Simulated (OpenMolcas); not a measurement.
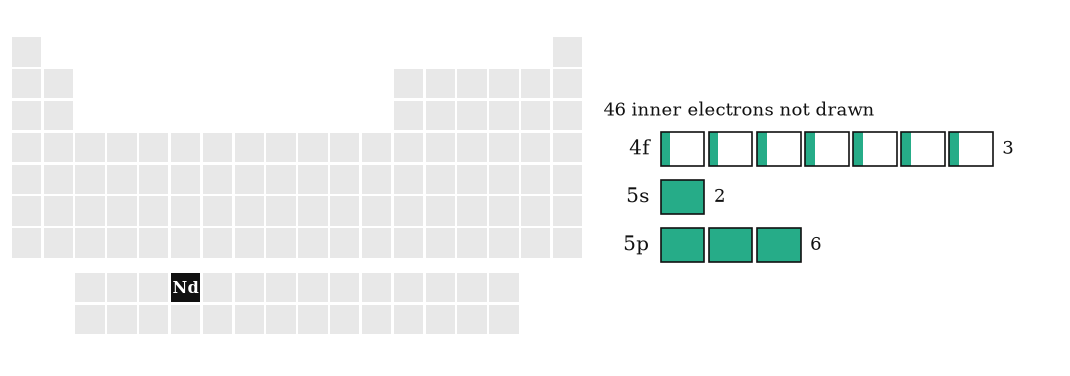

Left, the place of neodymium in the periodic table; right, the outer shells of the leading configuration of the lowest level: a box for each of the 2l + 1 orbitals, shaded by the share of the shell that is filled, with the electron count at the right.

## Multiconfigurational calculation: Nd³⁺ (part 1 of 2)

- system: Nd³⁺, among 6 point charges of −1 e at 2.33 Å, octahedron (Oh), whose field is part of the energies.
- method: state-averaged CASSCF, active space 3 electrons in the shell 4f, basis ANO-RCC-VDZP, DKH2 scalar Hamiltonian, spin-orbit coupling by RASSI with atomic mean-field integrals (OpenMolcas)

### Key numbers

- outcome: converged
- energy of the lowest spin-free term: −9618.82550 hartree
- energy of the lowest spin-orbit level: −9618.84230 hartree
- largest spread among components of a term: 0.4 cm⁻¹
- hardware: 1 CPU thread, shared host
- wall time: 32 s

### Notes

Without dynamic correlation the splittings between terms come out too large, often by 20 to 50 %. To bear in mind: high states of lower spin left out of the spin-orbit mixing; point charges have no covalency; spin-free states above about 49,000 cm⁻¹ are left out of the spin-orbit step.

### Input
```
&GATEWAY
Coord
1

Nd 0.0 0.0 0.0
Basis=ANO-RCC-VDZP
Group=XYZ
NoMove
AngMom=0.0 0.0 0.0
AMFI
XField
3 Angstrom 0
2.330000 0.000000 0.000000 -1.000000
0.000000 2.330000 0.000000 -1.000000
0.000000 0.000000 2.330000 -1.000000
&SEWARD
&RASSCF
FileOrb=start.orb
Symmetry=2
Spin=4
nActEl=3 0 0
Inactive=15 12
Ras2=0 7
CIRoot=35 35 1
SDav=35
CIMx=300
Iter=120 100
PrWF=0.3
OrbListing=Nothing
MaxOrb=0
>>> COPY $Project.JobIph JOB001
&RASSCF
FileOrb=start.orb
Symmetry=2
Spin=2
nActEl=3 0 0
Inactive=15 12
Ras2=0 7
CIRoot=112 112 1
SDav=112
CIMx=300
Iter=120 100
PrWF=0.3
OrbListing=Nothing
MaxOrb=0
CIOnly
>>> COPY $Project.JobIph JOB002
&RASSI
NrOfJobIphs=2 35 89
1 2 3 4 5 6 7 8 9 10 11 12 13 14 15 16 17 18 19 20 21 22 23 24 25 26 27
28 29 30 31 32 33 34 35
1 2 3 4 5 6 7 8 9 10 11 12 13 14 15 16 17 18 19 20 21 22 23 24 25 26 27
28 29 30 31 32 33 34 35 36 37 38 39 40 41 42 43 44 45 46 47 48 49 50 51
52 53 54 55 56 57 58 59 60 61 62 63 64 65 66 67 68 69 70 71 72 73 74 75
76 77 78 79 80 81 82 83 84 85 86 87 88 89
IphNames
JOB001
JOB002
EJob
SpinOrbit
DIPRint=1.0
SOCoupling=1000.0
Subsets=2
Property=9
'ANGMOM' 1 'ANGMOM' 2 'ANGMOM' 3 'MLTPL  1' 1 'MLTPL  1' 2 'MLTPL  1' 3
'AMFI' 1 'AMFI' 2 'AMFI' 3
SOProperty=3
'ANGMOM' 1 'ANGMOM' 2 'ANGMOM' 3
```

The file start.orb holds starting orbitals from an earlier step. A driver script formed the levels outside the program, from RASSI's spin-orbit matrix and the active-space energies, averaged over the components of each term or state.

Launched with:
```bash
OMP_NUM_THREADS=1 MOLCAS_MEM=2252 MOLCAS_PROJECT=a pymolcas a.inp > a.log  # once for each step of the input, in one work folder
```

### The program's output (extracts)
```
--- SEWARD ---
Basis set label: ND.ANO-RCC...7S6P4D2F1G.

      Electronic valence basis set:
      ------------------
      Associated Effective Charge  60.000000 au
      Associated Actual Charge     60.000000 au
      Nuclear Model: Point charge

      Shell  nPrim  nBasis  Cartesian Spherical Contaminant
         s      25       7        X
         p      22       6        X
         d      15       4                 X
         f      11       2                 X
         g       4       1                 X
                  Relativistic Douglas-Kroll-Hess integrals:
                    - DKH order of Hamiltonian: 2
                    - DKH order of Properties : 0
                  Atomic mean-field integrals
--- RASSCF ---
Wave function specifications:
      -----------------------------

      Number of closed shell electrons          54
      Number of electrons in active shells       3
      Max number of holes in RAS1 space          0
      Max nr of electrons in RAS3 space          0
      Number of inactive orbitals               27
      Number of active orbitals                  7
      Number of secondary orbitals              34
      Spin quantum number                      1.5
      State symmetry                             2
Orbital specifications:
      -----------------------

      Symmetry species                           1   2
                                                ag  au
      Frozen orbitals                            0   0
      Inactive orbitals                         15  12
      Active orbitals                            0   7
      RAS1 orbitals                              0   0
      RAS2 orbitals                              0   7
      RAS3 orbitals                              0   0
      Secondary orbitals                        21  13
      Deleted orbitals                           0   0
      Number of basis functions                 36  32
      Number of CSFs                            35
      Number of root(s) required                35
      Iter CI   SX   CI       RASSCF       Energy    max ROT     max BLB   max BLB  Level Ln srch  Step   QN
          iter iter root      energy       change     param      element    value   shift minimum  type update
 Nr of preliminary CI iterations:   1
      Total energies have been shifted. Add                -9000.00 au
        1   1    8    0  -618.66856429    0.00E+00  -8.60E-02   10  23 2 -2.03E-01*  0.23   0.00    SX    NO
        2   1    8    0  -618.74857477   -8.00E-02*  3.97E-02   13  26 1  6.98E-02*  0.50   0.00    SX    NO
        3   1    7    0  -618.75747998   -8.91E-03* -8.67E-03   14  27 1 -1.86E-02*  0.42   0.00    SX    NO
        4   1    7    0  -618.75827042   -7.90E-04*  3.98E-03   10  23 1  6.46E-03*  0.44   0.00    SX    NO
        5   1    7    0  -618.75835834   -8.79E-05* -6.34E-04   12  25 1 -2.06E-03*  0.43   0.80    QN   YES
        6   1    6    0  -618.75836863   -1.03E-05*  1.87E-04   12  22 2  5.34E-04*  0.44   1.14    QN   YES
        7   1    5    0  -618.75836919   -5.66E-07*  6.42E-05   12  16 2  1.17E-04*  0.44   1.20    QN   YES
        8   1    5    0  -618.75836924   -4.43E-08*  3.77E-05   12  16 2  3.61E-05   0.44   1.07    QN   YES
        9   1    5    0  -618.75836924   -4.29E-09   8.66E-06   12  22 2 -1.57E-05   0.44   1.11    QN   YES
      Convergence after  9 iterations
       10   1    5    0  -618.75836924   -6.97E-10   8.66E-06   12  22 2 -3.29E-06   0.44   1.11    QN   YES
      Natural orbitals and occupation numbers for root  1
      sym 2:   0.000000   0.156625   0.843375   0.843375   0.156625   0.843375   0.156625
      Natural orbitals and occupation numbers for root  2
      sym 2:   0.453812   0.465260   0.396612   0.546141   0.603202   0.524750   0.010223
      Natural orbitals and occupation numbers for root  3
      sym 2:   0.012964   0.553940   0.442389   0.610652   0.464801   0.530089   0.385165
::    RASSCF root number  1 Total energy:  -9618.82550267
::    RASSCF root number  2 Total energy:  -9618.82543783
::    RASSCF root number  3 Total energy:  -9618.82543783
::    RASSCF root number  4 Total energy:  -9618.82543783
::    RASSCF root number  5 Total energy:  -9618.82540435
::    RASSCF root number  6 Total energy:  -9618.82540435
::    RASSCF root number  7 Total energy:  -9618.82466271
::    RASSCF root number  8 Total energy:  -9618.82466271
::    RASSCF root number  9 Total energy:  -9618.82466271
::    RASSCF root number 10 Total energy:  -9618.82460438
::    RASSCF root number 11 Total energy:  -9618.82460438
::    RASSCF root number 12 Total energy:  -9618.82460438
::    RASSCF root number 13 Total energy:  -9618.82449345
::    RASSCF root number 14 Total energy:  -9618.75877661
::    RASSCF root number 15 Total energy:  -9618.75877661
::    RASSCF root number 16 Total energy:  -9618.75877661
::    RASSCF root number 17 Total energy:  -9618.75839864
::    RASSCF root number 18 Total energy:  -9618.75822828
::    RASSCF root number 19 Total energy:  -9618.75822828
::    RASSCF root number 20 Total energy:  -9618.75822828
::    RASSCF root number 21 Total energy:  -9618.75767032
::    RASSCF root number 22 Total energy:  -9618.72141611
::    RASSCF root number 23 Total energy:  -9618.72141611
::    RASSCF root number 24 Total energy:  -9618.72141611
::    RASSCF root number 25 Total energy:  -9618.72023669
::    RASSCF root number 26 Total energy:  -9618.72023669
::    RASSCF root number 27 Total energy:  -9618.71965743
::    RASSCF root number 28 Total energy:  -9618.71965743
::    RASSCF root number 29 Total energy:  -9618.71965743
::    RASSCF root number 30 Total energy:  -9618.71884284
--- RASSCF ---
Wave function specifications:
      -----------------------------

      Number of closed shell electrons          54
      Number of electrons in active shells       3
      Max number of holes in RAS1 space          0
      Max nr of electrons in RAS3 space          0
      Number of inactive orbitals               27
      Number of active orbitals                  7
      Number of secondary orbitals              34
      Spin quantum number                      0.5
      State symmetry                             2
Orbital specifications:
      -----------------------

      Symmetry species                           1   2
                                                ag  au
      Frozen orbitals                            0   0
      Inactive orbitals                         15  12
      Active orbitals                            0   7
      RAS1 orbitals                              0   0
      RAS2 orbitals                              0   7
      RAS3 orbitals                              0   0
      Secondary orbitals                        21  13
      Deleted orbitals                           0   0
      Number of basis functions                 36  32
      Number of CSFs                           112
      Number of root(s) required               112
      Iter CI   SX   CI       RASSCF       Energy    max ROT     max BLB   max BLB  Level Ln srch  Step   QN
          iter iter root      energy       change     param      element    value   shift minimum  type update
 Nr of preliminary CI iterations:   1
        1   1    0    0 -9618.65761619    0.00E+00   0.00E+00   13  26 2 -6.83E-03*  0.00   0.00    SX    NO
      Natural orbitals and occupation numbers for root  1
      sym 2:   0.400660   0.475039   0.424769   0.439482   0.431418   0.401979   0.426652
      Natural orbitals and occupation numbers for root  2
      sym 2:   0.429322   0.478086   0.418724   0.402789   0.407847   0.442207   0.421025
      Natural orbitals and occupation numbers for root  3
      sym 2:   0.441536   0.477959   0.403036   0.406641   0.430189   0.421638   0.419002
::    RASSCF root number  1 Total energy:  -9618.75972246
::    RASSCF root number  2 Total energy:  -9618.75972246
::    RASSCF root number  3 Total energy:  -9618.75972246
::    RASSCF root number  4 Total energy:  -9618.75958737
::    RASSCF root number  5 Total energy:  -9618.75958737
::    RASSCF root number  6 Total energy:  -9618.75958737
::    RASSCF root number  7 Total energy:  -9618.75915738
::    RASSCF root number  8 Total energy:  -9618.75915738
::    RASSCF root number  9 Total energy:  -9618.75909294
::    RASSCF root number 10 Total energy:  -9618.75909294
::    RASSCF root number 11 Total energy:  -9618.75909294
::    RASSCF root number 12 Total energy:  -9618.73781662
::    RASSCF root number 13 Total energy:  -9618.73781662
::    RASSCF root number 14 Total energy:  -9618.73779506
::    RASSCF root number 15 Total energy:  -9618.73779506
::    RASSCF root number 16 Total energy:  -9618.73779506
::    RASSCF root number 17 Total energy:  -9618.73778019
::    RASSCF root number 18 Total energy:  -9618.73778019
::    RASSCF root number 19 Total energy:  -9618.73778019
::    RASSCF root number 20 Total energy:  -9618.73775100
::    RASSCF root number 21 Total energy:  -9618.72671973
::    RASSCF root number 22 Total energy:  -9618.72671973
::    RASSCF root number 23 Total energy:  -9618.72671973
::    RASSCF root number 24 Total energy:  -9618.72657256
::    RASSCF root number 25 Total energy:  -9618.72657256
::    RASSCF root number 26 Total energy:  -9618.72657256
::    RASSCF root number 27 Total energy:  -9618.72601129
::    RASSCF root number 28 Total energy:  -9618.72564562
::    RASSCF root number 29 Total energy:  -9618.72564562
::    RASSCF root number 30 Total energy:  -9618.72564562
```

(Continued in part 2.)
